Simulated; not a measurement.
**SiO$_{2}$: density, localisation and related maps**

Input

```
crystal:
  lattice:
    - [4.233169, 0.0, 0.0]
    - [0.0, 4.233169, 0.0]
    - [0.0, 0.0, 2.6396251]
  atoms:
    - { symbol: Si, position: [0.0, 0.0, 0.0] }
    - { symbol: Si, position: [0.5, 0.5, 0.5] }
    - { symbol: O, position: [0.806839, 0.193161, 0.5] }
    - { symbol: O, position: [0.306839, 0.306839, 0.0] }
    - { symbol: O, position: [0.193161, 0.806839, 0.5] }
    - { symbol: O, position: [0.693161, 0.693161, 0.0] }
hamiltonian:
  xc: pbe
  pseudopotentials: { kind: paw }
kpoints:
  mp_grid: { grid: [5, 5, 8] }
scf:
  occupations: { method: fermi_dirac, width: 0.05 }
output:
  forces: true
  stress: true
  eigenvalues: true
  write_density: true
  write_potential: true
  elf: true
  volumetric_format: npy
relax:
  f_tol: 0.01
  max_steps: 40
```

Launched as:

```sh
dft run input.yaml --threads 2 --pin off --max-ram 5632MiB --backend cpu --events-out ev --progress --plain --runs-dir out
```

Below, planes, directions and counts refer to the conventional cell (a = 4.23 Å, b = 4.23 Å, c = 2.64 Å, α = 90.00°, β = 90.00°, γ = 90.00°).

Space group P4₂/mnm; a structure from a database of computed crystals, not necessarily the ambient phase; computed pressure about 7 GPa in this cell.

Method: Kohn-Sham DFT of a periodic cell, PBE, built-in PAW.

Core electrons are frozen (PAW), and the valence fields are smoothed inside the atomic spheres.

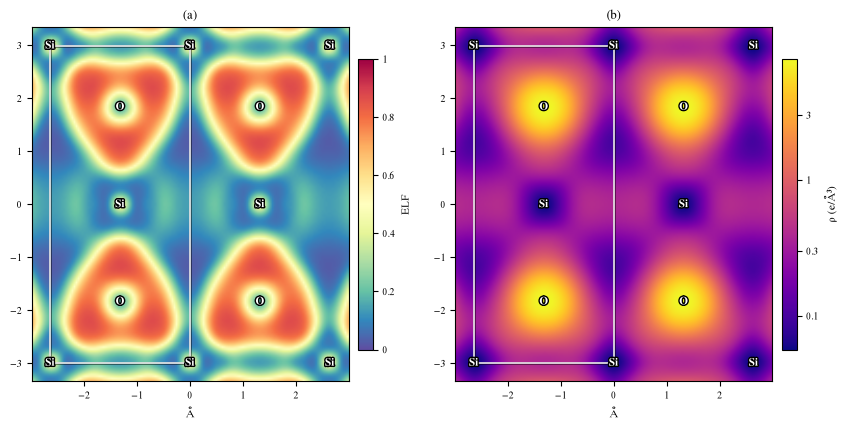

Figure 1. (a) ELF; (b) valence electron density on the (110) plane of the conventional cell.

Question: Read the bonding off the picture.

Answer:
- The section cuts through Si and O sites.
- Si–O (1.75 Å): ρ is about 0.97 e/Å³ halfway; the ELF peaks at about 0.85 between the atoms.
- Si–O (1.84 Å): the density is about 0.79 e/Å³ at the midpoint; the ELF peaks at about 0.85 between the atoms.
- Between the atoms the lowest density in this plane is 0.1 e/Å³.

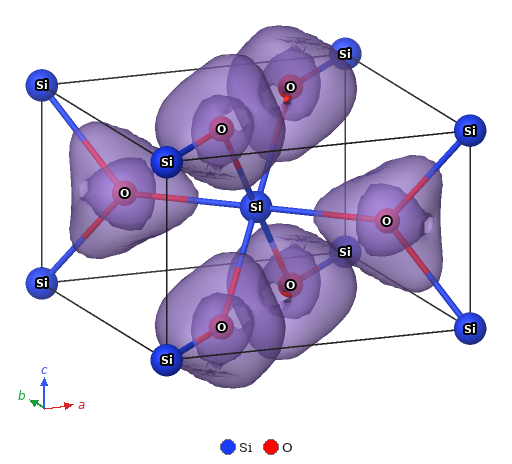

Figure 2. Isosurface of the ELF at 0.75 (purple), seen slightly off an axis. Core shells and regions of very low density are left out. Sticks mark near contacts.

Question: Where are the electrons localised?

Answer: The surface consists of four regions on O in which the atom's valence shell and bonds are merged, counted in one cell of 6 atoms. Any copies at cell faces, edges or corners count once.

Question: Does the calculation make it a metal, or give it a gap?

Answer: It is gapped, with a Kohn–Sham gap of 5.5 eV on the k-point mesh (the band edges may lie off the mesh, which would make the gap smaller).

Cost: the PBE relaxation behind this (6 atoms in its input) needed 1.8 s on 2 threads of Arm Neoverse V2, with a peak memory of 0.32 GiB. The host was shared with other jobs. The program was a development build.
